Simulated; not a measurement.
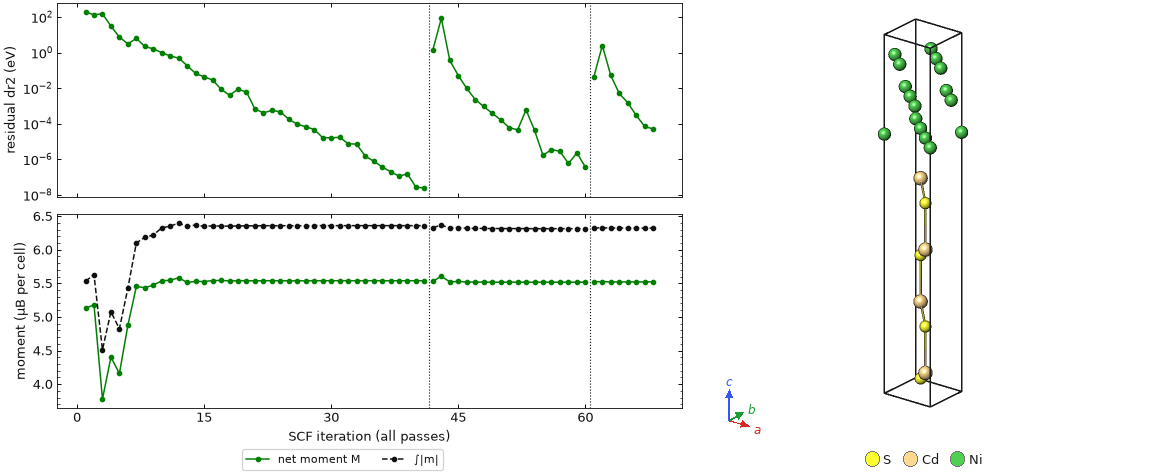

Beside the plot: the structure.

The plot shows the SCF iterations of a calculation: density residual dr2, magnetic moments. Each stretch between dotted lines is the SCF of one geometry step of a relaxation. dr2 is the charge part; the magnetisation has a residual of its own.

Cd4Ni9S4 (interface cell, 17 atoms in the cell); DFT PBE, scalar-relativistic, plane waves, PAW; cutoff 420 eV, 9×9×2 k-mesh, Gaussian smearing of 0.1 eV, collinear spins.

Was self-consistency reached?

It was still iterating, at step 68, when the time limit ended it. There are 3 passes, of 41, 19 and 8 iterations. In pass 3 (steps counted along the axis), the residual first shoots up to about 2.5 at step 62. It is still falling at the last step (down to 5 × 10⁻⁵).

How do the moments develop?

The net moment goes from 5.1 to 5.5 μB per cell, with excursions between 3.8 and 5.6 on the way, though in an unconverged run this needn't be final.

Run time: the PBE cell relaxation behind this (17 atoms in its input) was stopped at its time limit after 30 min of wall time on 4 threads of Intel Xeon Platinum 8488C (Sapphire Rapids), with a peak memory of 5.3 GiB. The host was shared, and the program was a development build.
